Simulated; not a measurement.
**CH2FSi (charge −1): single-point calculation**

CH2FSi, charge −1, computed with RKS PBE0-D4/def2-TZVPPD.

The geometry comes from this level: PBE0-D4/def2-TZVPD.

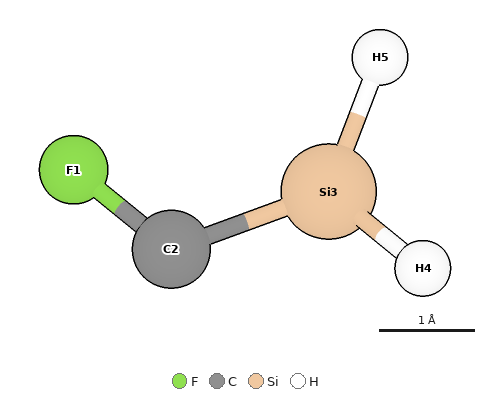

*The structure as given in the input (ball-and-stick view, seen at a tilt; atoms are numbered from 1 in the order of the input).*

Bond lengths as drawn: C–F 1.40 Å, C–Si 1.78 Å and H–Si 1.49 to 1.52 Å.

**Input file**
```yaml
crystal:
  periodic: [false, false, false]
  atoms:
    - {symbol: F, position_ang: [1.322271, -0.508765, 1.627621]}
    - {symbol: C, position_ang: [0.319707, -0.966371, 0.772192]}
    - {symbol: Si, position_ang: [-0.437380, 0.248603, -0.280678]}
    - {symbol: H, position_ang: [-1.252770, -0.383692, -1.361229]}
    - {symbol: H, position_ang: [0.048161, 1.610212, -0.757897]}
basis:
  gaussian: {orbitals: "def2-TZVPPD.json"}
total_charge: -1
hamiltonian: {xc: pbe0, dispersion: d4}
output: {orbitals: {seedname: orbitals}}
```

Command:
```bash
dft run in.yaml --threads 2 --pin off --events-out ev --progress --plain --max-ram 4352MiB
```

**The program's output**
```
Functional definition: PBE0
  name "PBE0"
  cite "Adamo & Barone, J. Chem. Phys. 110, 6158 (1999) doi:10.1063/1.478522"
  cite "Perdew, Burke & Ernzerhof, Phys. Rev. Lett. 77, 3865 (1996) doi:10.1103/PhysRevLett.77.3865"
  parent pbe
  parameter a = 0.25
  parameter kappa = 0.804
  parameter beta = 0.06672455060314922
  exchange = (1 - a)*pbe_x(kappa = kappa, mu = beta*pi^2/3) + a*exact_x
  correlation = pbe_c(beta = beta)
811 factors; their error is unknown
mean field evaluation 1: about -11649.7419 eV, gradient 5.5e1 eV
mean field evaluation 2: about -11641.1540 eV, gradient 9.4e1 eV
mean field evaluation 4: about -11654.6948 eV, gradient 1.8e1 eV
mean field evaluation 8: about -11655.6386 eV, gradient 5.3e-2 eV
mean field evaluation 16: about -11655.6636 eV, gradient 5.8e-5 eV
mean field -11655.66359528 eV, -428.3377366341 hartree, gradient 5.8e-5 eV, S^2 0.000000; 0 other end points of the search recorded, 0 dependent functions left out
reference -11655.66362944 eV, -428.3377378895 hartree; 16, 16 occupied and 143, 143 virtual orbitals, 811 factors
Total energy: -11655.74629917 eV, -428.3407759457 hartree
```

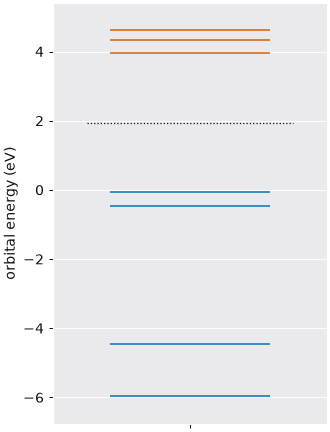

*Orbital energies near the frontier; the dotted line parts filled from empty levels, and levels within 0.02 eV of each other stand side by side.*

Highest filled −0.06 eV, lowest empty 3.94 eV, 4.00 eV apart.

**Summary**

| quantity | value |
| --- | --- |
| outcome | converged |
| total energy | −11655.7463 eV |
| mean-field energy | −11655.6636 eV |
| dispersion energy | −0.0827 eV |
| SCF solution under orbital rotations | stable |
| HOMO | −0.06 eV |
| LUMO | 3.94 eV |
| hardware | 2 threads of Arm Neoverse V1, 23 GiB of memory available, shared host |
| wall time | 1.7 s (CPU time 3.2 s) |
| peak memory | 0.26 GiB |
